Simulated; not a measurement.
**C₂H₈NSi radical: reading failed and doubtful runs**

4 inputs were typed for C₂H₈NSi radical. Each is run as it stands; the log then has to tell whether the result can be used.

Program: an electronic-structure code, Gaussian basis. Level of theory: the settings change from run to run. These are calculated values, not measurements.

### Step 1. The geometry

The geometry comes from an earlier relaxation with PBE0-D4 in a triple-zeta def2 set; it is a stationary point, not always the lowest conformer.

SMILES `CC[SiH]N`, 12 atoms, charge 0, spin multiplicity 2.

Atoms are counted from 1 here; the program's logs count them from 0.

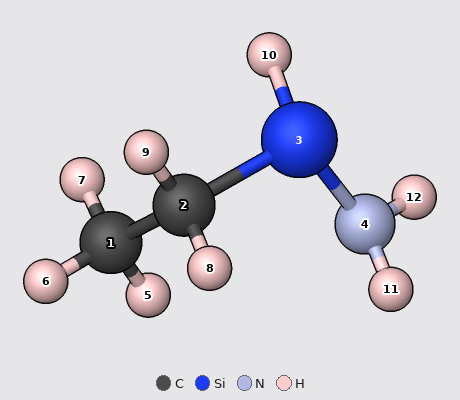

The structure; carbon dark grey, silicon blue, nitrogen light blue, hydrogen pink; atoms are numbered from 1 in the order of the file.

### Step 2. Attempt 1

Contents of in.yaml:

```yaml
crystal:
  periodic: [false, false, false]
  atoms:
    - {symbol: C, position_ang: [-0.683509, 1.362893, -0.004907]}
    - {symbol: C, position_ang: [-0.249531, 0.308097, 1.011342]}
    - {symbol: Si, position_ang: [1.058811, -0.875959, 0.352642]}
    - {symbol: N, position_ang: [0.414995, -1.714553, -1.017683]}
    - {symbol: H, position_ang: [-1.081088, 0.898623, -0.909767]}
    - {symbol: H, position_ang: [-1.456346, 2.019951, 0.404945]}
    - {symbol: H, position_ang: [0.158568, 1.990926, -0.306138]}
    - {symbol: H, position_ang: [-1.109734, -0.283413, 1.344948]}
    - {symbol: H, position_ang: [0.152893, 0.779417, 1.914325]}
    - {symbol: H, position_ang: [2.242997, -0.121651, -0.170004]}
    - {symbol: H, position_ang: [-0.419335, -2.271522, -0.914356]}
    - {symbol: D, position_ang: [1.048278, -2.148010, -1.671351]}
basis:
  gaussian: {orbitals: def2-TZVPD, fitting: {mean_field: def2-universal-jkfit}, point_charges: [{charge: 0.50, position_ang: [6.073, -0.043, -0.838]}]}
total_charge: -1
hamiltonian: {xc: {name: HSE06}}
```

Run with:

```console
$ dft run in.yaml --threads 4 --pin off --events-out ev --progress --plain --max-ram 10444MiB
```

Standard output:

```text
Error: YAML parse error: error: line 15 column 16: `D` is not an element symbol (H … Og, case-exact)
  --> <input>:15:16
   |
13 |     - {symbol: H, position_ang: [2.242997, -0.121651, -0.170004]}
14 |     - {symbol: H, position_ang: [-0.419335, -2.271522, -0.914356]}
15 |     - {symbol: D, position_ang: [1.048278, -2.148010, -1.671351]}
   |                ^ `D` is not an element symbol (H … Og, case-exact)
16 | basis:
17 |   gaussian: {orbitals: def2-TZVPD, fitting: {mean_field: def2-universal-jkfit}, …
   |
```

It took 0.05 s on 4 threads of Intel Xeon Platinum 8488C, shared host.

What is wrong: The program refused the input. An element symbol is wrong. It also asks for charge -1 and multiplicity 1, another species or state than the molecule above. To mend it, correct the symbol, and remove the point charge, and set charge and spin to those of the species named.

### Step 3. Attempt 2

Contents of in.yaml:

```yaml
crystal:
  periodic: [false, false, false]
  atoms:
    - {symbol: C, position_ang: [-0.683509, 1.362893, -0.004907]}
    - {symbol: C, position_ang: [-0.249531, 0.308097, 1.011342]}
    - {symbol: Si, position_ang: [1.058811, -0.875959, 0.352642]}
    - {symbol: N, position_ang: [0.414995, -1.714553, -1.017683]}
    - {symbol: H, position_ang: [-1.081088, 0.898623, -0.909767]}
    - {symbol: H, position_ang: [-1.456346, 2.019951, 0.404945]}
    - {symbol: H, position_ang: [0.158568, 1.990926, -0.306138]}
    - {symbol: H, position_ang: [-1.109734, -0.283413, 1.344948]}
    - {symbol: H, position_ang: [0.152893, 0.779417, 1.914325]}
    - {symbol: h, position_ang: [2.242997, -0.121651, -0.170004]}
    - {symbol: H, position_ang: [-0.419335, -2.271522, -0.914356]}
    - {symbol: H, position_ang: [1.048278, -2.148010, -1.671351]}
basis:
  gaussian: {orbitals: pcseg-2, fitting: {mean_field: def2-universal-jkfit}}
magnetization: {spin_polarized: true, initial_magnetization: 1}
hamiltonian: {xc: {name: HSE06}, dispersion: d4}
```

The command is unchanged.

Standard output:

```text
Error: YAML parse error: error: line 13 column 16: `h` is not an element symbol (H … Og, case-exact)
  --> <input>:13:16
   |
11 |     - {symbol: H, position_ang: [-1.109734, -0.283413, 1.344948]}
12 |     - {symbol: H, position_ang: [0.152893, 0.779417, 1.914325]}
13 |     - {symbol: h, position_ang: [2.242997, -0.121651, -0.170004]}
   |                ^ `h` is not an element symbol (H … Og, case-exact)
14 |     - {symbol: H, position_ang: [-0.419335, -2.271522, -0.914356]}
15 |     - {symbol: H, position_ang: [1.048278, -2.148010, -1.671351]}
   |
```

Wall time 0.05 s (4 threads of Intel Xeon Platinum 8488C, shared host).

What is wrong: Refused before any calculation. An element symbol is wrong. Cure: correct the symbol.

### Step 4. Attempt 3

Contents of in.yaml:

```yaml
crystal:
  periodic: [false, false, false]
  atoms:
    - {symbol: C, position_ang: [-1.406695, 3.050758, -0.233660]}
    - {symbol: C, position_ang: [-0.577717, 0.841747, 1.874919]}
    - {symbol: Si, position_ang: [3.003195, -1.874556, 0.629245]}
    - {symbol: N, position_ang: [0.559443, -4.211521, -2.693100]}
    - {symbol: H, position_ang: [-2.379673, 1.290499, -1.710004]}
    - {symbol: H, position_ang: [-3.594559, 4.379239, 0.964261]}
    - {symbol: H, position_ang: [0.413347, 4.239993, -0.164079]}
    - {symbol: H, position_ang: [-2.536082, -0.250288, 2.415725]}
    - {symbol: H, position_ang: [0.484757, 1.280280, 3.922018]}
    - {symbol: H, position_ang: [5.231847, -0.313904, 0.288369]}
    - {symbol: H, position_ang: [-0.524385, -4.451944, -2.098646]}
    - {symbol: H, position_ang: [2.863588, -4.844653, -3.835533]}
basis:
  gaussian: {orbitals: "6-31++G**", fitting: {mean_field: def2-universal-jkfit}}
total_charge: -1
hamiltonian: {xc: {name: r2SCAN50}}
```

The command is unchanged.

Standard output, shortened:

```text
Functional definition: r2SCAN50
  name "r2SCAN50"
  cite "Bursch, Neugebauer, Ehlert & Grimme, J. Chem. Phys. 156, 134105 (2022) doi:10.1063/5.0086040"
  cite "Furness, Kaplan, Ning, Perdew & Sun, J. Phys. Chem. Lett. 11, 8208 (2020) doi:10.1021/acs.jpclett.0c02405"
  cite "Furness, Kaplan, Ning, Perdew & Sun, J. Phys. Chem. Lett. 11, 9248 (2020) doi:10.1021/acs.jpclett.0c03077"
  parent r2scan
[...]
499 factors; integrals over basis functions are off by at most 4.6e-1 eV
[...]
mean field -11521.16031806 eV, -423.3948323658 hartree, gradient 3.3e-6 eV, S^2 0.000000; 6 other end points of the search recorded, 0 dependent functions left out
reference -11521.16034277 eV, -423.3948332739 hartree; 21, 21 occupied and 107, 107 virtual orbitals, 499 factors
Total energy: -11521.16034277 eV, -423.3948332739 hartree
```

Wall time 4.8 s (4 threads of Intel Xeon Platinum 8488C, shared host).

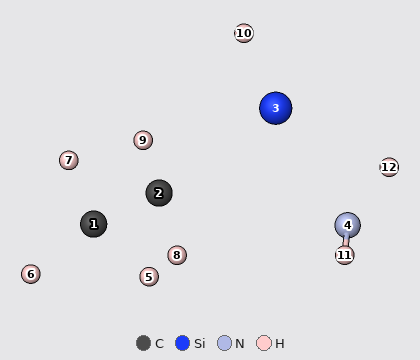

The geometry of this input.

Diagnosis: It ended without an error, which proves nothing about the input. The geometry is stretched to more than twice its size. The shortest distance is 1.26 Å (N4–H11), against 1.01 Å in the relaxed molecule. It also asks for charge -1 and multiplicity 1, another species or state than the molecule above. Its coordinates are also moved off the relaxed structure. Its energy is no property of the relaxed molecule. Fix: use the relaxed coordinates, and set charge and spin to those of the species named.

### Step 5. Attempt 4

Contents of in.yaml:

```yaml
crystal:
  periodic: [false, false, false]
  atoms:
    - {symbol: C, position_ang: [-0.683509, 1.362893, -0.004907]}
    - {symbol: C, position_ang: [-0.249531, 0.308097, 1.011342]}
    - {symbol: Si, position_ang: [1.058811, -0.875959, 0.352642]}
    - {symbol: N, position_ang: [0.414995, -1.714553, -1.017683]}
    - {symbol: H, position_ang: [-1.081088, 0.898623, -0.909767]}
    - {symbol: H, position_ang: [-1.456346, 2.019951, 0.404945]}
    - {symbol: H, position_ang: [0.158568, 1.990926, -0.306138]}
    - {symbol: H, position_ang: [-1.109734, -0.283413, 1.344948]}
    - {symbol: H, position_ang: [0.152893, 0.779417, 1.914325]}
    - {symbol: H, position_ang: [2.242997, -0.121651, -0.170004]}
    - {symbol: H, position_ang: [-0.419335, -2.271522, -0.914356]}
    - {symbol: H, position_ang: [1.048278, -2.148010, -1.671351]}
basis:
  gaussian: {orbitals: "6-31G*"}
magnetization: {spin_polarized: true, initial_magnetization: 1}
hamiltonian: {xc: {name: PBE}}
correlation: {method: rpa}
md: {timestep: 0.5 fs, n_steps: 20, ensemble: nve, temperature: 300, initial_velocities: maxwell_boltzmann, seed: 217}
```

Same command.

Standard output:

```text
Error: forces are implemented only for Hartree–Fock and Kohn–Sham states of molecules, for MP2, coupled cluster and FCI on these and for active spaces without a correction or with SC-NEVPT2: ask for no forces
```

Wall time 0.05 s (4 threads of Intel Xeon Platinum 8488C, shared host).

What is wrong: The program refused the input. The last message tells what the program can't do with this input.

### Step 6. How the tries ended

```csv
attempt,level,ended,cause,time
1,HSE06/def2-TZVPD,refused,an element symbol is wrong,0.05 s
2,HSE06/pcseg-2,refused,an element symbol is wrong,0.05 s
3,r2SCAN50/6-31++G**,converged,the geometry is stretched to more than twice its size,4.8 s
4,RPA/6-31G*,refused,see the message,0.05 s
```

3 refused, 1 converged. A refusal costs next to no computing time. The dangerous case is the input that converges on a wrong geometry, charge, spin, basis or grid: often only a look at the input shows it.
